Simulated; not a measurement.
# Thermal expansion of HfS₂

HfS₂ (space group P3̄m1, No. 164), with a = 3.593 Å and c = 5.946 Å. Computed with PBEsol phonons from the program in the quasi-harmonic approximation.

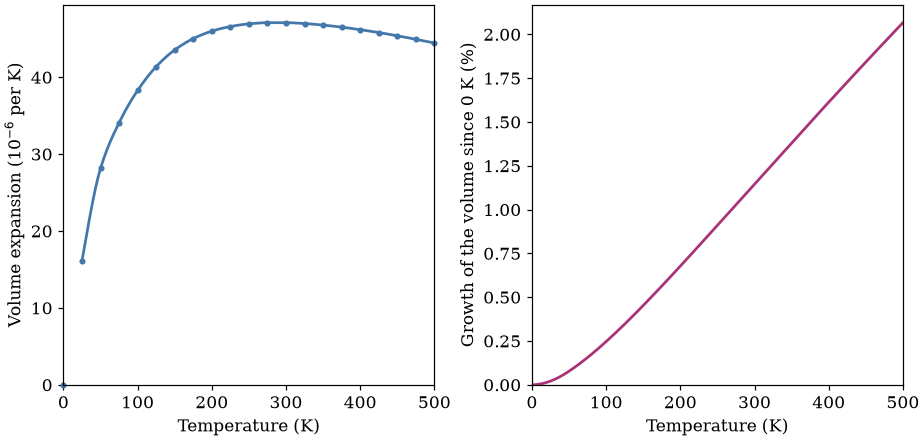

At 300 K the volume grows by 47.1 × 10⁻⁶ per kelvin. From 0 to 500 K the volume grows by 2.07 % in all. The quasi-harmonic approximation behind this lets the phonons depend on the volume and on nothing else, which fails near melting.

Its layers are held together partly by dispersion forces, which PBEsol leaves out, so spacings and soft modes between them are uncertain.

The run (DFPT phonons, PBEsol, HfS2, 3 atoms, k-mesh 9×9×6, cutoff 420 eV, q-mesh 3×3×2) took 16 s on 1 × NVIDIA GB200 (shared by up to 2 runs) with 18 threads of Arm Neoverse V2, shared host.
